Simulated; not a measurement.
# V_C-V_C (−1) in a 128-atom cell of C (Fd-3m), part 2 of 2

Wanted: the geometry of V_C-V_C at charge −1 in C (Fd-3m), and the states that it brings. We take a cell of 128 host atoms with 2 C taken out.

Plane-wave PAW DFT, PBEsol; relaxation and single points of a defect supercell at fixed charge in a uniform background.

So far: The structure; Relaxation, PBEsol.

## (3) Single point on the relaxed structure

Level of this step: plane-wave PAW DFT, PBEsol; single point of a charged defect supercell on the structure relaxed with PBEsol; PAW set soft_1.

The relaxed structure is kept and the sampling changed to a 2×2×2 shifted mesh. This run also reports how far each state near the gap is spread, and the spin density at the nuclei.

The sampling is now a 2×2×2 shifted mesh.

Contents of qm1_M1.point/input.yaml:

```yaml
crystal:
  checkpoint: "../qm1_M1.relax.run"
  host: checkpoint
total_charge: -1
basis:
  ecutwfc: 420
  xc_grid: 2
hamiltonian:
  xc: pbesol
  pseudopotentials: { kind: paw, paw: { folder: soft_1 }, xc_functional: pbe }
kpoints:
  mp_grid: { grid: [2, 2, 2], shift: [0.5, 0.5, 0.5] }
magnetization:
  spin_polarized: true
  initial_magnetization: 1
  spin_locking: { lock_magnetization: hard }
scf:
  occupations: { method: fermi_dirac, width: 0.01 }
  max_iter: 60
output:
  forces: true
  eigenvalues: true
  charged_corrections:
    epsilon: 5.87
    static_epsilon: 5.87
    defect_position: [0.40625, 0.53125, 0.53125]
  eigenstates: { localisation: true }
  populations: true
  efg: {}
  band_densities: [{ bands: [v1, v1] }, { bands: [c1, c1] }]
  write_density: true
  write_potential: true
  volumetric_format: npy
  elf: true
checkpoint:
  read: "../qm1_M1.relax.run"
  write: "../qm1_M1.point.run"
  compress: false
  write_wavefunctions: false
  write_every: 100000
```

The run is started by

```sh
$ dft run input.yaml --threads 4 --pin off --max-ram 15073MiB --backend cpu --events-out ev --progress --plain --runs-dir out
```

Numbers of over 12 decimals in the logs are rounded to 6 here.

What it wrote:

```text
[...]
Warning: at least one further symmetry operation maps every atom of the structure, as the run holds it, onto an atom to within 2.10e-5 (fractional), and is not used: no operation is sought that the atoms, as the run holds them, miss by more than 2.00e-5, [...]
crystal.checkpoint: the structure is that of <dir>, a `relax` run, at its step 6: its result, under pbesol at a charge of -1 e; 126 atoms read, 0 with a starting moment; crystal.structure_sha256 for this input is
[...]
Crystal: 126 atoms, lattice volume = 718.100 Å³
Basis set: ecut = 420 eV, 14163 PW (Γ), exchange–correlation on 144×144×144 points (8 copies of the dense FFT grid, shifted against one another)
Bands: 379, of which v1, the nominal top of the filled ones, is band 253 counted from 1 (252 counted from 0)
Symmetry: 1 space group operations
[...]
k-points: 4 of 8 (time reversal used)
[...]
Stability of the state it starts from, as read at its close in the collinear treatment: not read negative (Ritz values of 1 − χ₀K, real part plus size of imaginary part, from 0.29 to 0.88, by its mixing steps under no symmetry); [...]
Starting moments: Σ|m| = 1 μB on 126 of 126 sites; this step starts from the density that it was given
[...]
iter 1 solved again at ethr=1.16e-5 eV; its pass at ethr=3.10e-3 eV (dr2=5.86e-2 eV) is discarded
[...]
SCF iter  14: F=-31056.264842 eV  HF=-31056.264842 eV  |F-HF|=2.75e-9  |Δ(HF+E_count)|=  3.93e-10  Δρ=4.25e-7 (↑4.25e-7 ↓1.54e-7)  dr2=3.39e-9  dr2_m=3.23e-10  M=1.000 μB ∫|m|=2.192 μB  ethr=1.93e-12  ⟨swp⟩=7.4  Hψ=13261  notcnv=0
SCF 1 converged in 14 iterations: F = -31056.264842 eV  dr2 = 3.39e-9
[...]
SCF converged after 14 iterations
[...]
Magnetization: 1.0000 μB (253.0000 up, 252.0000 down)
Absolute magnetization: 2.1949 μB (∫|ρ↑−ρ↓|, with the PAW one-centre terms)
[...]
Per-site moments (μB) at R_I (Å): [(-0.000274704, 0.634797), (0.00038181, 0.634565), (-0.000516711, 0.634713), [... 123 left out ...]
Free energy (F): -31056.264842 eV
[...]
Internal energy: -31056.264714 eV  (E = F + TS)
E sigma→0 (E₀):  -31056.264778 eV
Entropy (-TS):   -0.000127 eV (-0.001 meV/atom)
Fermi energy:    14.840089 (↑ 14.942317, ↓ 14.715935) eV
[...]
--- Forces (eV/Å), atoms counted from 1 ---
  atom   1  C      0.02773018     0.03524759     0.03528991
  atom   2  C     -0.02781031    -0.02820075    -0.02728330
  [... 45 atoms left out ...]
  atom  48  C      0.05663674     0.04172540    -0.04142717
  [... 4 atoms left out ...]
  atom  53  C      0.09880032     0.08136859     0.08236441
  atom  54  C     -0.13784635    -0.03644311     0.16812623
  [... 4 atoms left out ...]
  atom  59  C      0.05704487    -0.04019016     0.04127789
  atom  60  C     -0.14031533     0.16803634    -0.03732093
  [... 16 atoms left out ...]
  atom  77  C      0.23601355    -0.12817072     0.01967773
  atom  78  C     -0.12690699     0.07531855    -0.05388296
  [... 4 atoms left out ...]
  atom  83  C      0.23598348     0.01963336    -0.12800326
  atom  84  C     -0.15702851    -0.12142169    -0.11999558
  [... 4 atoms left out ...]
  atom  89  C     -0.12755810    -0.05404123     0.07222885
  [... 37 atoms left out ...]
  max |Σ_I F_I| component: 2.52e-5 eV/Å
--- PAW observables at the nuclei: V_zz in 10²¹ V/m², potentials from the cell's mean, atoms counted from 1 ---
  [... 94 lines on atoms farther from the defect left out ...]
  atom  48  C  V_zz =    +0.662677   η = 0.3261   by run symmetry: allowed
            electrostatic potential = -418.964947 V   contact ρ = 860.099106 e/Å³   contact ρ_s (e/Å³): all electrons +0.062382, valence +0.066002
  [... 8 lines on atoms farther from the defect left out ...]
  atom  53  C  V_zz =    -0.675340   η = 0.0845   by run symmetry: allowed
[...]
atom  54  C  V_zz =    +0.641737   η = 0.1997   by run symmetry: allowed
[...]
atom  59  C  V_zz =    +0.662434   η = 0.3262   by run symmetry: allowed
[...]
atom  60  C  V_zz =    +0.640595   η = 0.2000   by run symmetry: allowed
[...]
atom  77  C  V_zz =    -0.334591   η = 0.3982   by run symmetry: allowed
[...]
atom  78  C  V_zz =    +0.621601   η = 0.7560   by run symmetry: allowed
[...]
atom  83  C  V_zz =    -0.334638   η = 0.3993   by run symmetry: allowed
[...]
atom  84  C  V_zz =    -0.841865   η = 0.0318   by run symmetry: allowed
[...]
atom  89  C  V_zz =    +0.621090   η = 0.7550   by run symmetry: allowed
[...]
--- Charged-cell corrections in eV (Makov–Payne, q = -1.000 e, ε = 5.870) ---
[...]
E_corr1          = +0.395605  (monopole, q²α_M/2εL)
[...]
--- Band table (eV; the first three rows and the last of 8) ---
[...]
[... further k-points left out ...]
--- Löwdin populations: 126 sites ---
  site symbol       q [e]    m [muB]
     0      C      3.9919    -0.0005
     1      C      3.9919     0.0007
  [... 45 atoms left out ...]
    47      C      3.9790     0.0034
  [... 4 atoms left out ...]
    52      C      4.0885    -0.4319
    53      C      4.0609     0.0742
  [... 4 atoms left out ...]
    58      C      3.9790     0.0035
    59      C      4.0610     0.0736
  [... 16 atoms left out ...]
    76      C      4.0791     0.3460
    77      C      3.9791    -0.0074
  [... 4 atoms left out ...]
    82      C      4.0791     0.3461
    83      C      4.0997     0.4201
  [... 4 atoms left out ...]
    88      C      3.9791    -0.0074
  [... 37 atoms left out ...]
  spilling = 0.003523 (of n_electrons = 505.000000)
--- Band densities, each state counted as filled ---
  window                                       electrons  max residual (eV)  cut levels
  bands: [v1, v1]                    1.000000 + 1.000000             3.1e-4           0
  bands: [c1, c1]                    1.000000 + 1.000000             3.6e-4           0
```

Wall time 5.2 min (4 threads of Arm Neoverse V2, shared host); peak memory 5.4 GiB.

Reading the cycles: dr2 is the Hartree energy of the density residual (eV), the measure of convergence; HF is the Harris–Foulkes estimate of the energy, which meets the free energy F at convergence.

Under PBEsol at a 2×2×2 shifted mesh the largest force component on this structure is 0.24 eV/Å, so it isn't at rest in these settings.

From eigenstates.tsv, first k-point; energies on the run's zero. The participation number counts the atoms that a state is spread over, of 126; bands count from 0.

```csv
spin,band,energy (eV),occupation,participation,largest share on,share
down,246,11.994,1.00,42.0,C53,0.08
down,247,12.203,1.00,110.6,C84,0.02
down,248,12.690,1.00,114.9,C93,0.01
down,249,12.745,1.00,23.3,C77,0.11
down,250,12.944,1.00,69.8,C84,0.05
down,251,14.566,1.00,7.1,C53,0.34
down,252,14.958,0.00,9.1,C54,0.21
down,253,15.660,0.00,6.4,C84,0.37
down,254,15.969,0.00,8.5,C77,0.22
down,255,17.774,0.00,109.2,C13,0.01
down,256,17.805,0.00,110.7,C20,0.01
up,247,12.182,1.00,105.3,C53,0.02
up,248,12.476,1.00,20.6,C54,0.12
up,249,12.661,1.00,112.8,C83,0.01
up,250,12.899,1.00,120.1,C53,0.02
up,251,14.535,1.00,7.0,C84,0.35
up,252,14.560,1.00,10.7,C77,0.17
up,253,15.457,0.00,10.0,C54,0.18
up,254,15.467,0.00,6.2,C53,0.38
up,255,17.769,0.00,108.9,C4,0.01
up,256,17.797,0.00,111.2,C116,0.01
up,257,17.800,0.00,119.5,C94,0.01
```

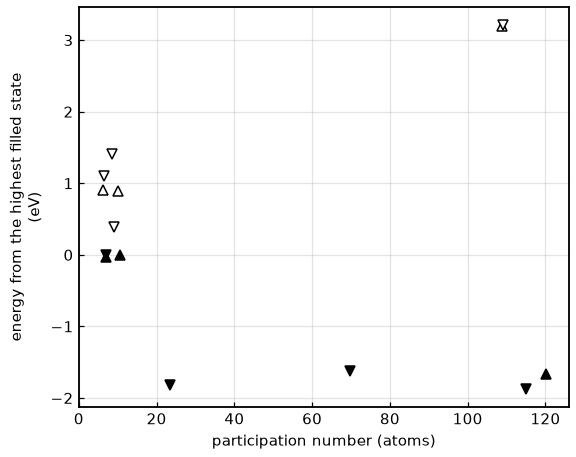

States next to the filling edge at the first k-point: energy against spread. Filled marks are occupied, open marks empty; triangles up and down are the spins.

Löwdin populations of the atoms near the centre, and their excess over far atoms of the same element, which can also hold differences between inequivalent host sites (the log counts sites from 0):

| atom | distance from the centre (Å) | electrons | excess |
| --- | --- | --- | --- |
| C60 | 2.00 | 4.061 | 0.069 |
| C54 | 2.00 | 4.061 | 0.069 |
| C83 | 2.01 | 4.079 | 0.087 |
| C77 | 2.01 | 4.079 | 0.087 |
| C84 | 2.01 | 4.100 | 0.108 |
| C53 | 2.03 | 4.089 | 0.096 |
| C59 | 2.59 | 3.979 | -0.013 |
| C48 | 2.59 | 3.979 | -0.013 |

The largest moments in the atoms' spheres: C53 -0.19, C84 0.19, C83 0.15, C77 0.15, C54 0.03, C60 0.03 μB.

Contact couplings A = (2/3) μ0 ge μB gN μN ρs / (2S h), for each element's most abundant magnetic isotope:

```
atom  isotope  distance from the centre (Å)  contact spin density (e/Å³)  A (MHz)
 C84      13C                          2.01                         1.01    168.0
 C83      13C                          2.01                        0.922    153.6
 C77      13C                          2.01                        0.921    153.5
 C53      13C                          2.03                       -0.897   -149.5
 C54      13C                          2.00                        0.134     22.3
 C86      13C                          4.05                        0.133     22.2
 C92      13C                          4.05                        0.133     22.2
 C60      13C                          2.00                        0.133     22.1
 C45      13C                          4.06                       -0.127    -21.1
 C51      13C                          4.06                       -0.127    -21.1
```

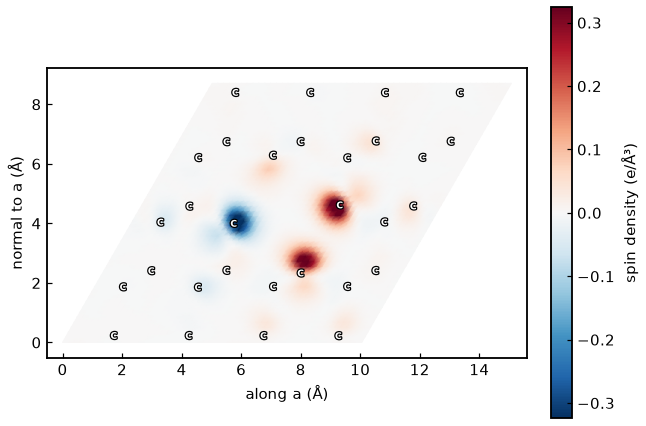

Spin density in the ac plane at fractional y = 0.531, through the centre, with atoms of C within 0.45 Å of it.

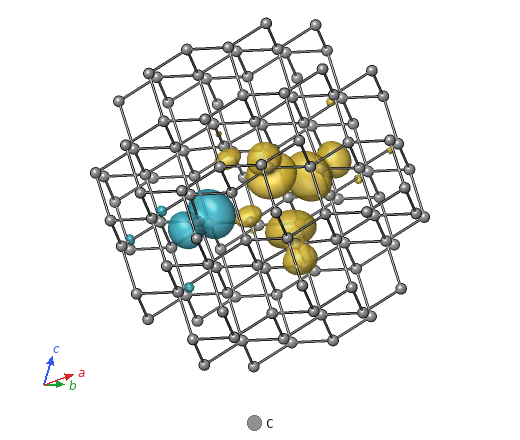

Surfaces of spin density = ±0.044 e/Å³, which hold about 50 % of the integral of its size. The two colours are the two signs. Atoms within 5.5 Å of the centre are drawn.

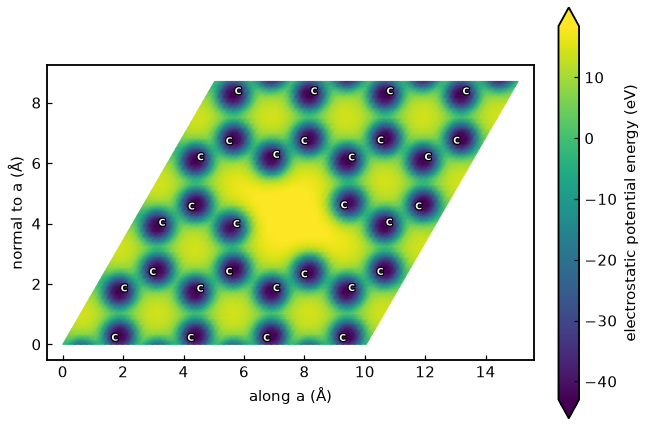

Electrostatic potential energy in the ac plane at fractional y = 0.531, through the centre, with atoms of C within 0.45 Å of it. With pseudopotentials it is smooth inside the atoms' cores, unlike the true potential.

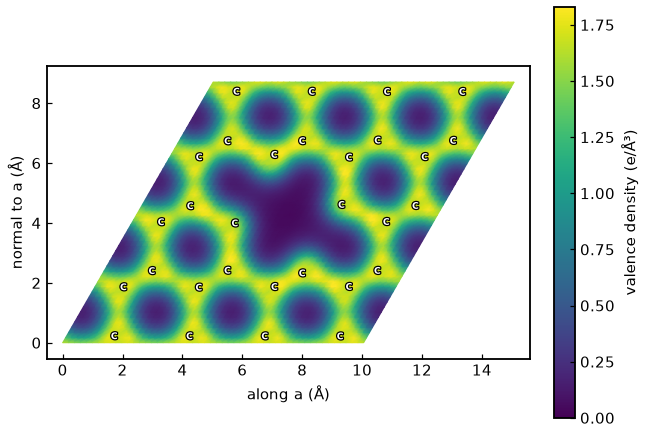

Valence density in the ac plane at fractional y = 0.531, through the centre, with atoms of C within 0.45 Å of it. It is the smooth field of the valence electrons, not physical close to the nuclei.

From the caveats of place-levels on the PBEsol run of this state at a 2×2×2 shifted mesh, each cut to its opening words:

- charge −1 (1 μB): it parts from the run at its places by a charge that spreads by about 1.6 Å along one vector (1.4 Å or more is wide), by its potential at epsilon 5.87, taken [...]
- charge −1 (1 μB): its moments are held at its close (magnetization.spin_locking), by a field of 0.043 eV a Bohr magneton, and its energy and levels are of the state that this [...]

## (4) Outcome

```yaml
charge: −1
total_moment: 1.00 μB, locked in the input
energy_gained_in_the_first_finished_relaxation_of_this_state_as_set_up: 7.37 eV, from the randomly displaced start
largest_displacement_from_the_ideal_sites: 0.10 Å
atoms_nearest_to_the_centre: C 2.00, C 2.00, C 2.01, C 2.01, C 2.01, C 2.03 Å
correction_by_place_levels_image_charge_and_alignment_pbesol: 0.71 eV
states_at_the_filling_edge: highest filled above lowest empty
```

In words: At charge −1 the cell relaxes by 7.37 eV from its start (a figure that depends in part on that start) in its first finished relaxation; after the last one (PBEsol) atoms stand up to 0.10 Å from the ideal sites. place-levels (PBEsol) holds charge −1 at 1 μB, and puts (0/−1) at 1.83 eV and (−1/−2) at 2.98 eV above the valence top, with a gap of 4.02 eV. The energy fell by 7.373 eV from the randomly displaced start; against the sites as typed, C53 ends farthest off, by 0.10 Å, once the mean shift is taken out. Against a neutral run at the same places, place-levels reads the difference in charge as wide (1.55 Å where it is widest against the cell, wide from 1.42 Å); the carrier so read can be that of either run. Under PBEsol at a 2×2×2 shifted mesh, the highest filled level lies above the lowest empty one, over k-points or spin channels, under a smearing of 0.01 eV. Keep in mind: PBEsol makes the gap too small and tends to spread out bound carriers; force components of up to 0.24 eV/Å remain in a run at the final settings.

[Logs are printed without paths, hosts, clocks, repeated set-up lines and the standing remarks that a program may print on its own settings, such as how far it seeks lower states.]

[Hosts, paths, dates, database ids (printed as entryN), source tags and the programs' standing remarks are cut or masked in the printed files.]

[A defect's name tells the site on which it was built; relaxed atoms can leave that site.]

[For some hosts the program warned that the k-mesh of the response run may be too coarse for force constants and the static dielectric constant; such warnings are not shown here.]
